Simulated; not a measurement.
# Run report: CH5NOZn, single-point calculation

The run: single-point calculation of CH5NOZn, SMILES C[O][Zn][NH2]. Method and program: RKS SPW92 (LDA)/def2-TZVPP.

The geometry comes from this level: PBE0-D4/def2-TZVP.

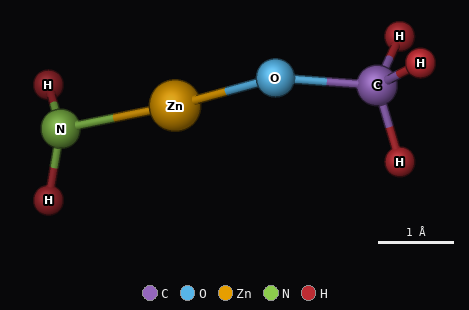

Figure 1. The input geometry (ball-and-stick view, seen at a tilt). Sticks mark near contacts. Bond lengths as drawn: C–H 1.10 Å, C–O 1.40 Å, H–N 1.01 Å, N–Zn 1.81 Å and O–Zn 1.77 Å.

**The input**
```yaml
crystal:
  periodic: [false, false, false]
  atoms:
    - {symbol: C, position_ang: [0.284240, 1.917008, 0.137099]}
    - {symbol: O, position_ang: [0.548212, 0.710748, 0.792967]}
    - {symbol: Zn, position_ang: [0.056255, -0.900115, 0.254107]}
    - {symbol: N, position_ang: [-0.326358, -2.637085, -0.079509]}
    - {symbol: H, position_ang: [0.726041, 1.962764, -0.868483]}
    - {symbol: H, position_ang: [0.718460, 2.737570, 0.720006]}
    - {symbol: H, position_ang: [-0.790919, 2.122685, 0.036377]}
    - {symbol: H, position_ang: [0.091110, -3.031151, -0.911583]}
    - {symbol: H, position_ang: [-1.307041, -2.882424, -0.080991]}
basis:
  gaussian: {orbitals: def2-TZVPP}
hamiltonian: {xc: lda}
output: {orbitals: {seedname: orbitals}}
```

Run on 4 threads of AMD EPYC, 15 GiB of memory available, shared host.

Launch command:
```bash
dft run in.yaml --threads 4 --pin off --events-out ev --progress --plain --max-ram 10444MiB
```

**Log**
```
Functional definition: SPW92
  name "SPW92"
  cite "Dirac, Proc. Camb. Phil. Soc. 26, 376 (1930) doi:10.1017/S0305004100016108"
  cite "Slater, Phys. Rev. 81, 385 (1951) doi:10.1103/PhysRev.81.385"
  cite "Perdew & Wang, Phys. Rev. B 45, 13244 (1992) doi:10.1103/PhysRevB.45.13244"
  exchange = slater_x
  correlation = pw_c
1280 factors; their error is unknown
mean field evaluation 1: about -52937.6103 eV, gradient 1.2e2 eV
mean field evaluation 2: about -52798.9911 eV, gradient 2.8e2 eV
mean field evaluation 4: about -52958.0503 eV, gradient 4.6e1 eV
mean field evaluation 8: about -52961.7043 eV, gradient 1.9e-1 eV
mean field evaluation 16: about -52961.6857 eV, gradient 4.9e-4 eV
mean field -52961.68566133 eV, -1946.3060493338 hartree, gradient 8.8e-5 eV, S^2 0.000000; 0 other end points of the search recorded, 0 dependent functions left out
reference -52961.68570788 eV, -1946.3060510448 hartree; 28, 28 occupied and 199, 199 virtual orbitals, 1280 factors
Total energy: -52961.68570788 eV, -1946.3060510448 hartree
```

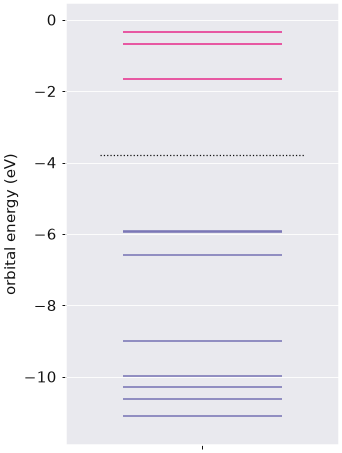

Figure 2. Orbital energies near the frontier; the dotted line parts filled from empty levels, and levels within 0.02 eV of each other stand side by side. Highest filled −5.91 eV, lowest empty −1.67 eV, 4.24 eV apart.

**Key numbers**

| quantity | value |
| --- | --- |
| outcome | converged |
| total energy | −52961.6857 eV |
| SCF solution under orbital rotations | stable |
| HOMO | −5.91 eV |
| LUMO | −1.67 eV |
| peak memory | 0.28 GiB |

Time and hardware: the run behind this (9 atoms in its input) needed 0.4 s on 4 threads of AMD EPYC 9R45. The machine was shared with other jobs. The program was a development build.
